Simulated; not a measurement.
# Which axis? Three views of Ga

Ga (space group I4/mmm, No. 139), with a = 2.800 Å and c = 4.521 Å. Cell and atoms were relaxed with PBEsol.

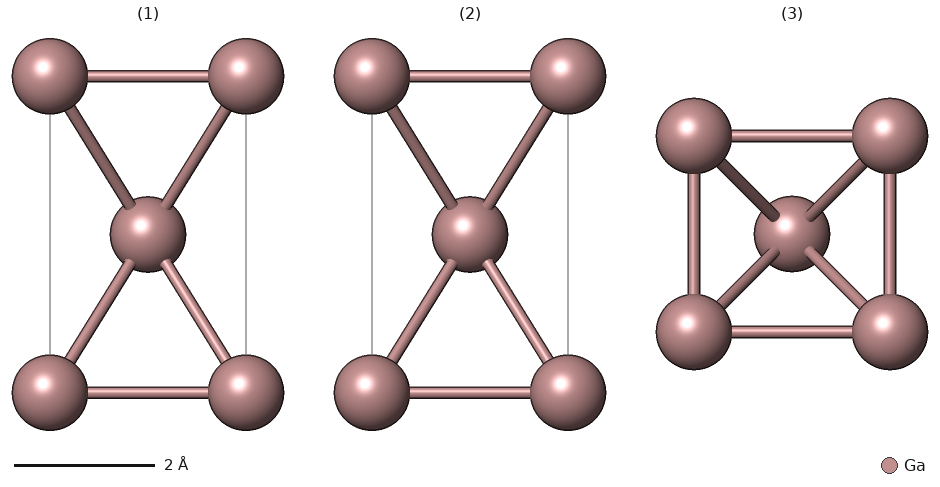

**Which panel looks down c?** Panel (3). Down c the outline of a tetragonal cell is a square, 2.80 Å on a side. The other two show rectangles of 2.80 by 4.52 Å.

Atoms that lie behind one another merge in such a view: the 9 balls drawn show at 5 places down a, 5 places down b and 5 places down c.

Ga normally takes another structure (Cmce).

The underlying crystal structure is not the ambient form of Ga, or its cell was measured under non-ambient conditions.

The run (cell relaxation, PBEsol, Ga, 1 atom, k-mesh 20×20×20, cutoff 420 eV) took 7.1 s on 4 threads of Intel Xeon Platinum 8488C (Sapphire Rapids), shared host.
